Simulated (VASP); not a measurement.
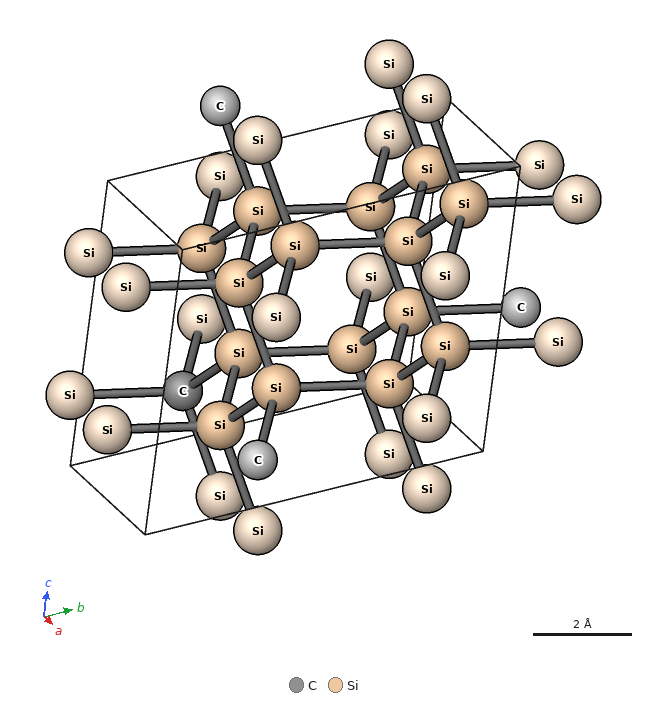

Figure 1. The input geometry (ball-and-stick view of the cell of the calculation, seen slightly off an axis; neighbours outside the cell are drawn fainter). Near neighbours in the crystal (not all of them lie inside the picture): C has 4 Si at 2.36 Å; Si has 4 Si at 2.36 Å; Si has 1 C at 2.36 Å and 3 Si at 2.36 Å.

**Single-point calculation, with input and output: Si15C**

Si15C (defect cell, 16 atoms in the cell), computed with Kohn-Sham DFT of a periodic cell, PBE, VASP PAW PBE potentials, recommended, no spin polarisation (VASP 6.6.1).

The structure derives from a Materials Project entry. It belongs to a series of runs on one base structure; here: grid = ENCUT=350 dk=0.35 cell=2x2x2 ISMEAR=0 SIGMA=0.05 LREAL=Auto EDIFF=1e-06.

**OSZICAR**
```
N       E                     dE             d eps       ncg     rms          rms(c)
DAV:   1     0.134006358529E+03    0.13401E+03   -0.19684E+04   320   0.966E+02
DAV:   2    -0.756626843945E+02   -0.20967E+03   -0.20019E+03   392   0.165E+02
DAV:   3    -0.884024950143E+02   -0.12740E+02   -0.12541E+02   416   0.392E+01
DAV:   4    -0.887368255732E+02   -0.33433E+00   -0.33170E+00   400   0.738E+00
DAV:   5    -0.887481149873E+02   -0.11289E-01   -0.11280E-01   408   0.130E+00    0.135E+01
RMM:   6    -0.874960582530E+02    0.12521E+01   -0.41187E+00   352   0.435E+00    0.812E+00
RMM:   7    -0.870936566710E+02    0.40240E+00   -0.73545E-01   334   0.281E+00    0.354E+00
RMM:   8    -0.870685649776E+02    0.25092E-01   -0.41122E-01   360   0.217E+00    0.515E-01
RMM:   9    -0.870713266016E+02   -0.27616E-02   -0.14786E-01   372   0.119E+00    0.363E-01
RMM:  10    -0.870673859424E+02    0.39407E-02   -0.18083E-02   369   0.564E-01    0.206E-01
RMM:  11    -0.870684203116E+02   -0.10344E-02   -0.16367E-02   379   0.351E-01    0.130E-01
RMM:  12    -0.870679326160E+02    0.48770E-03   -0.24382E-03   373   0.193E-01    0.332E-02
RMM:  13    -0.870679874341E+02   -0.54818E-04   -0.73695E-04   432   0.946E-02    0.307E-02
RMM:  14    -0.870679958961E+02   -0.84620E-05   -0.72810E-05   402   0.322E-02    0.524E-02
RMM:  15    -0.870679968696E+02   -0.97351E-06   -0.56094E-05   402   0.212E-02    0.282E-02
RMM:  16    -0.870679967335E+02    0.13604E-06   -0.94310E-06   357   0.110E-02
   1 F= -.87067997E+02 E0= -.87066568E+02  d E =-.285671E-02
```

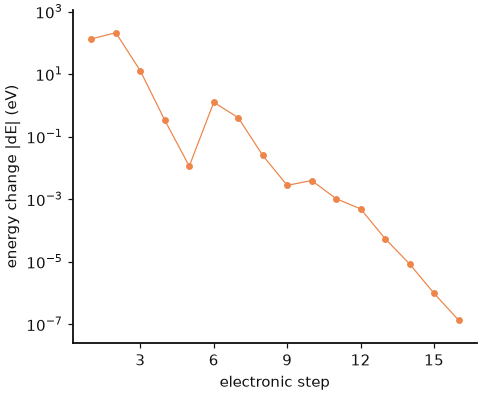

Figure 2. Convergence of the self-consistent field: energy change |dE| against the electronic step. It takes 16 electronic steps. The density is held fixed in the first few steps, and dE rises again when its update begins.

**Parts of OUTCAR**
```
SYSTEM = Si15C
   EDIFF = 1E-6
   ENCUT = 350
   GGA = PE
   ISIF = 2
   ISMEAR = 0
   LASPH = .TRUE.
   LREAL = Auto
   NELM = 120
   PREC = Accurate

 Found      4 irreducible k-points:

 Following reciprocal coordinates:
            Coordinates               Weight
  0.000000  0.000000  0.000000      1.000000
  0.333333  0.000000  0.000000      8.000000
  0.333333  0.333333  0.000000      6.000000
 -0.333333  0.333333  0.000000     12.000000
   k-points           NKPTS =      4   k-points in BZ     NKDIM =      4   number of bands    NBANDS=     40
   number of dos      NEDOS =    301   number of ions     NIONS =     16
   total plane-waves  NPLWV = 110592
   dimension x,y,z NGX =    48 NGY =   48 NGZ =   48
   dimension x,y,z NGXF=    96 NGYF=   96 NGZF=   96
   ions per type =               1  15
   NGX,Y,Z   is equivalent  to a cutoff of  10.37, 10.37, 10.37 a.u.
   NGXF,Y,Z  is equivalent  to a cutoff of  20.73, 20.73, 20.73 a.u.
 SYSTEM =  Si15C
   PREC   = accura    normal or accurate (medium, high low for compatibility)
   ISTART =      0    job   : 0-new  1-cont  2-samecut
   ICHARG =      2    charge: 1-file 2-atom 10-const
   ISPIN  =      1    spin polarized calculation?
   LNONCOLLINEAR =      F non collinear calculations
   LSORBIT =      F    spin-orbit coupling
   LASPH  =      T    aspherical Exc in radial PAW
   ENCUT  =  350.0 eV  25.72 Ry    5.07 a.u.  11.74 11.74 11.74*2*pi/ulx,y,z
   NELM   =    120;   NELMIN=  2; NELMDL= -5     # of ELM steps
   EDIFF  = 0.1E-05   stopping-criterion for ELM
   LREAL  =      T    real-space projection
   EDIFFG = 0.1E-04   stopping-criterion for IOM
   NSW    =      0    number of steps for IOM
   IBRION =     -1    ionic relax: 0-MD 1-quasi-New 2-CG
   NFREE  =      0    steps in history (QN), initial steepest desc. (CG)
   ISIF   =      2    stress and relaxation
   ISYM   =      2    0-nonsym 1-usesym 2-fastsym
   POTIM  = 0.5000    time-step for ionic-motion
   TEBEG  =    0.0;   TEEND  =   0.0 temperature during run
   PSTRESS=    0.0 pullay stress
   NELECT =      64.0000    total number of electrons
   NUPDOWN=      -1.0000    fix difference up-down
   EMIN   =  10.00;   EMAX   =-10.00  energy-range for DOS
   EFERMI =   0.00;   METHOD = LEGACY
   ISMEAR =     0;   SIGMA  =   0.05  broadening in eV -4-tet -1-fermi 0-gaus
   EFERMI_NEDOS =   21; number of points for ismear=-14 and -15
   IALGO  =     68    algorithm
   IMIX   =      4    mixing-type and parameters
     AMIX     =   0.40;   BMIX     =  1.00
     AMIX_MAG =   1.60;   BMIX_MAG =  1.00
  volume/ion in A,a.u.               =      20.16       136.08
  Fermi-wavevector in a.u.,A,eV,Ry     =   0.954766  1.804247 12.402783  0.911579
  Thomas-Fermi vector in A             =   2.083543
   LORBIT       =      0    0 simple, 1 ext, 2 COOP (PROOUT), +10 PAW based schemes
   GGA     = PE    functional components
   LHFCALC =     F    Hartree Fock is set to
   AEXX    =    0.0000 exact exchange contribution
   IVDW    =     0    specifies the selected vdW correction
   LEPSILON=     F    determine dielectric tensor
   LRPA    =     F    only Hartree local field effects (RPA)
 non-spin polarized calculation
 RMM-DIIS sequential band-by-band and
 Gauss-broadening in eV      SIGMA  =   0.05
  energy-cutoff  :      350.00
  volume of cell :      322.64
 maximum number of plane-waves:      4813
   NGX = 23   NGY = 23   NGZ = 23

 number of electron      63.9999991 magnetization

 Free energy of the ion-electron system (eV)
  ---------------------------------------------------
  ext. energy  EPLUGINS =         0.00000000
  ---------------------------------------------------
  free energy    TOTEN  =       -87.06799673 eV

  energy without entropy =      -87.06514002  energy(sigma->0) =      -87.06656838

 E-fermi :   5.3172     XC(G=0):  -9.2898     alpha+bet :-11.4615

 val. band max:        5.3019476027   @ k =   0.0000   0.0000   0.0000
 cond. band min:       5.9491798087   @ k =   0.3333   0.0000   0.0000
 fundamental gap:      0.6472322060
 Fermi energy:         5.3171760521

 k-point     1 :       0.0000    0.0000    0.0000
  band No.  band energies     occupation
      1      -6.4982      2.00000
      2      -4.4830      2.00000
      3      -4.2016      2.00000
      4      -4.2016      2.00000
      5      -4.2016      2.00000
      6      -3.0052      2.00000
      7      -2.4154      2.00000
      8      -2.4154      2.00000
      9      -2.3370      2.00000
     10      -2.3370      2.00000
     11      -2.3370      2.00000
     12      -1.7204      2.00000
     13      -1.4029      2.00000
     14      -1.4029      2.00000
     15      -1.4029      2.00000
     16       2.5542      2.00000
     17       2.5542      2.00000
     18       2.5542      2.00000
     19       2.6529      2.00000
     20       2.6529      2.00000
     21       2.6529      2.00000
     22       4.1721      2.00000
     23       4.1721      2.00000
     24       4.1733      2.00000
     25       4.1733      2.00000
     26       4.1733      2.00000
     27       4.1892      2.00000
     28       4.1892      2.00000
     29       4.1892      2.00000
     30       5.0379      2.00000
     31       5.3019      1.33334
     32       5.3019      1.33333
     33       5.3019      1.33333
     34       6.2562      0.00000
     35       6.2562      0.00000
     36       6.2562      0.00000
     37       6.3116      0.00000
     38       6.3116      0.00000
     39       6.3831      0.00000
     40       7.0471      0.00000

 k-point     2 :       0.3333    0.0000    0.0000
  band No.  band energies     occupation
      1      -6.1470      2.00000
      2      -5.1715      2.00000
      3      -4.2949      2.00000
      4      -4.0368      2.00000
      5      -4.0368      2.00000
      6      -3.6522      2.00000
      7      -3.4471      2.00000
      8      -3.4471      2.00000
      9      -1.7091      2.00000
     10      -1.1926      2.00000
     11      -1.1926      2.00000
     12      -1.1890      2.00000
     13      -0.9901      2.00000
     14      -0.9901      2.00000
     15       0.0805      2.00000
     16       1.8340      2.00000
     17       1.8340      2.00000
     18       1.8796      2.00000
     19       2.6509      2.00000
     20       2.6509      2.00000
     21       2.6700      2.00000
     22       2.8491      2.00000
     23       2.9151      2.00000
     24       2.9151      2.00000
     25       2.9795      2.00000
     26       3.6199      2.00000
     27       3.6533      2.00000
     28       3.6533      2.00000
     29       4.3703      2.00000
     30       4.3703      2.00000
     31       4.8972      2.00000
     32       4.8972      2.00000
     33       5.9492      0.00000
     34       6.6144      0.00000
     35       6.6144      0.00000
     36       6.7885      0.00000
     37       7.2550      0.00000
     38       7.6129      0.00000
     39       7.6190      0.00000
     40       7.6195      0.00000

 k-point     3 :       0.3333    0.3333    0.0000
  band No.  band energies     occupation
      1      -6.0275      2.00000
      2      -4.7070      2.00000
      3      -4.5766      2.00000
      4      -4.4377      2.00000
      5      -4.4085      2.00000
      6      -4.4085      2.00000
      7      -2.7604      2.00000
      8      -2.3053      2.00000
      9      -2.2119      2.00000
     10      -2.2119      2.00000
     11      -0.9236      2.00000
     12      -0.5225      2.00000
     13      -0.4930      2.00000
     14      -0.4930      2.00000
     15       0.2957      2.00000
     16       1.8232      2.00000
     17       1.8410      2.00000
     18       1.8410      2.00000
     19       1.8569      2.00000
     20       2.3404      2.00000
     21       2.4421      2.00000
     22       2.4421      2.00000
     23       2.4495      2.00000
     24       3.0288      2.00000
     25       3.0288      2.00000
     26       3.2433      2.00000
     27       4.0614      2.00000
     28       4.0859      2.00000
     29       4.0859      2.00000
     30       4.1292      2.00000
     31       4.2109      2.00000
     32       4.2109      2.00000
     33       6.0421      0.00000
     34       6.9771      0.00000
     35       7.0859      0.00000
     36       7.4680      0.00000
     37       7.8216      0.00000
     38       7.8219      0.00000
     39       7.8907      0.00000
     40       8.2344      0.00000

 k-point     4 :      -0.3333    0.3333    0.0000
  band No.  band energies     occupation
      1      -5.5780      2.00000
      2      -5.2603      2.00000
      3      -5.2219      2.00000
      4      -4.3761      2.00000
      5      -4.2225      2.00000
      6      -3.5428      2.00000
      7      -3.2580      2.00000
      8      -3.2322      2.00000
      9      -1.7970      2.00000
     10      -1.3612      2.00000
     11      -1.2858      2.00000
     12      -0.4634      2.00000
     13      -0.1625      2.00000
     14       0.7705      2.00000
     15       0.9812      2.00000
     16       1.0931      2.00000
     17       1.4424      2.00000
     18       1.5248      2.00000
     19       1.7279      2.00000
     20       1.9289      2.00000
     21       1.9595      2.00000
     22       2.6940      2.00000
     23       2.7105      2.00000
     24       3.0257      2.00000
     25       3.1160      2.00000
     26       3.1639      2.00000
     27       3.3145      2.00000
     28       3.4193      2.00000
     29       3.4737      2.00000
     30       3.6536      2.00000
     31       3.7033      2.00000
     32       4.7819      2.00000
     33       6.8222      0.00000
     34       7.1463      0.00000
     35       7.2996      0.00000
     36       7.9750      0.00000
     37       8.2504      0.00000
     38       8.3244      0.00000
     39       8.3678      0.00000
     40       8.8345      0.00000

------------------------ aborting loop because EDIFF is reached ----------------------------------------

  FORCE on cell =-STRESS in cart. coord.  units (eV):
  Direction    XX          YY          ZZ          XY          YZ          ZX
  --------------------------------------------------------------------------------------
  -------------------------------------------------------------------------------------
  Total       -6.5524529     -6.5524529     -6.5524529     -0.0000000     -0.0000000     -0.0000000
  in kB      -32.5387882    -32.5387882    -32.5387882     -0.0000000     -0.0000000     -0.0000000
  external PRESSURE =     -32.5387882 kB  Pullay stress =       0.0000000 kB

 VOLUME and BASIS-vectors are now :
 -----------------------------------------------------------------------------
  energy-cutoff  :      350.00
  volume of cell :      322.64
      direct lattice vectors                 reciprocal lattice vectors
     0.000000000  5.443702373  5.443702373    -0.091849254  0.091849254  0.091849254
     5.443702373  0.000000000  5.443702373     0.091849254 -0.091849254  0.091849254
     5.443702373  5.443702373  0.000000000     0.091849254  0.091849254 -0.091849254

 POSITION                                       TOTAL-FORCE (eV/Angst)
 -----------------------------------------------------------------------------------
      2.72185      2.72185      2.72185         0.000000      0.000000      0.000000
      5.44370      5.44370      2.72185         0.000000      0.000000     -0.072690
      5.44370      2.72185      5.44370         0.000000     -0.072690      0.000000
      8.16555      5.44370      5.44370         0.072690      0.000000      0.000000
      2.72185      5.44370      5.44370        -0.072690      0.000000      0.000000
      5.44370      8.16555      5.44370         0.000000      0.072690      0.000000
      5.44370      5.44370      8.16555         0.000000      0.000000      0.072690
      8.16555      8.16555      8.16555        -0.000000     -0.000000      0.000000
      4.08278      4.08278      4.08278        -1.266123     -1.266123     -1.266123
      6.80463      6.80463      4.08278         1.266123      1.266123     -1.266123
      6.80463      4.08278      6.80463         1.266123     -1.266123      1.266123
      9.52648      6.80463      6.80463         0.005602     -0.005602     -0.005602
      4.08278      6.80463      6.80463        -1.266123      1.266123      1.266123
      6.80463      9.52648      6.80463        -0.005602      0.005602     -0.005602
      6.80463      6.80463      9.52648        -0.005602     -0.005602      0.005602
      9.52648      9.52648      9.52648         0.005602      0.005602      0.005602
 -----------------------------------------------------------------------------------
    total drift:                               -0.000000     -0.000000     -0.000000

  FREE ENERGIE OF THE ION-ELECTRON SYSTEM (eV)
  ---------------------------------------------------
  free  energy   TOTEN  =       -87.0679967335 eV

  energy  without entropy=      -87.0651400239  energy(sigma->0) =      -87.06656838
```

**CONTCAR**
```
Si15C
   1.00000000000000
     0.0000000000000000    5.4437023729999998    5.4437023729999998
     5.4437023729999998    0.0000000000000000    5.4437023729999998
     5.4437023729999998    5.4437023729999998    0.0000000000000000
  C               Si
     1    15
Direct
     0.2500000000000000    0.2500000000000000    0.2500000000000000
     0.2500000000000000    0.2500000000000000    0.7500000000000000
     0.2500000000000000    0.7500000000000000    0.2500000000000000
     0.2500000000000000    0.7500000000000000    0.7500000000000000
     0.7500000000000000    0.2500000000000000    0.2500000000000000
     0.7500000000000000    0.2500000000000000    0.7500000000000000
     0.7500000000000000    0.7500000000000000    0.2500000000000000
     0.7500000000000000    0.7500000000000000    0.7500000000000000
     0.3750000000000000    0.3750000000000000    0.3750000000000000
     0.3750000000000000    0.3750000000000000    0.8750000000000000
     0.3750000000000000    0.8750000000000000    0.3750000000000000
     0.3750000000000000    0.8750000000000000    0.8750000000000000
     0.8750000000000000    0.3750000000000000    0.3750000000000000
     0.8750000000000000    0.3750000000000000    0.8750000000000000
     0.8750000000000000    0.8750000000000000    0.3750000000000000
     0.8750000000000000    0.8750000000000000    0.8750000000000000

  0.00000000E+00  0.00000000E+00  0.00000000E+00
  0.00000000E+00  0.00000000E+00  0.00000000E+00
  0.00000000E+00  0.00000000E+00  0.00000000E+00
  0.00000000E+00  0.00000000E+00  0.00000000E+00
  0.00000000E+00  0.00000000E+00  0.00000000E+00
  0.00000000E+00  0.00000000E+00  0.00000000E+00
  0.00000000E+00  0.00000000E+00  0.00000000E+00
  0.00000000E+00  0.00000000E+00  0.00000000E+00
  0.00000000E+00  0.00000000E+00  0.00000000E+00
  0.00000000E+00  0.00000000E+00  0.00000000E+00
  0.00000000E+00  0.00000000E+00  0.00000000E+00
  0.00000000E+00  0.00000000E+00  0.00000000E+00
  0.00000000E+00  0.00000000E+00  0.00000000E+00
  0.00000000E+00  0.00000000E+00  0.00000000E+00
  0.00000000E+00  0.00000000E+00  0.00000000E+00
  0.00000000E+00  0.00000000E+00  0.00000000E+00
```

This output came from the following input.

**INCAR**
```
SYSTEM = Si15C
ALGO = Fast
EDIFF = 1E-6
ENCUT = 350
GGA = PE
ISIF = 2
ISMEAR = 0
LASPH = .TRUE.
LCHARG = .FALSE.
LREAL = Auto
LWAVE = .FALSE.
NBANDS = 40
NELM = 120
PREC = Accurate
SIGMA = 0.05
```

**KPOINTS**
```
k-points
0
G
  3 3 3
  0 0 0
```

**POSCAR**
```
Si15C
1.0
    0.0000000000      5.4437023730      5.4437023730
    5.4437023730      0.0000000000      5.4437023730
    5.4437023730      5.4437023730      0.0000000000
C Si
1 15
Direct
    0.2500000000      0.2500000000      0.2500000000
    0.2500000000      0.2500000000      0.7500000000
    0.2500000000      0.7500000000      0.2500000000
    0.2500000000      0.7500000000      0.7500000000
    0.7500000000      0.2500000000      0.2500000000
    0.7500000000      0.2500000000      0.7500000000
    0.7500000000      0.7500000000      0.2500000000
    0.7500000000      0.7500000000      0.7500000000
    0.3750000000      0.3750000000      0.3750000000
    0.3750000000      0.3750000000      0.8750000000
    0.3750000000      0.8750000000      0.3750000000
    0.3750000000      0.8750000000      0.8750000000
    0.8750000000      0.3750000000      0.3750000000
    0.8750000000      0.3750000000      0.8750000000
    0.8750000000      0.8750000000      0.3750000000
    0.8750000000      0.8750000000      0.8750000000
```

Launched with:
```bash
cat potpaw_PBE.64/C/POTCAR potpaw_PBE.64/Si/POTCAR > POTCAR
mpirun -np 1 vasp_std > vasp.out
```

**Results in brief**

```csv
quantity,value
outcome,converged
electrons treated,64
free energy,−87.0680 eV
Fermi energy,5.317 eV
gap on the k-point mesh,none (metallic)
pressure,−3.25 GPa
largest force (length of the vector),2.193 eV/Å
hardware,"1 thread of AMD EPYC (Zen 3), 1656 GiB of memory available, shared host"
wall time,51 s
peak memory,0.28 GiB
```

**Remarks**

Settings chosen away from the usual ones: grid = ENCUT=350 dk=0.35 cell=2x2x2 ISMEAR=0 SIGMA=0.05 LREAL=Auto EDIFF=1e-06. The settings depart from the standard set-up of this series, which can bear on the numbers.
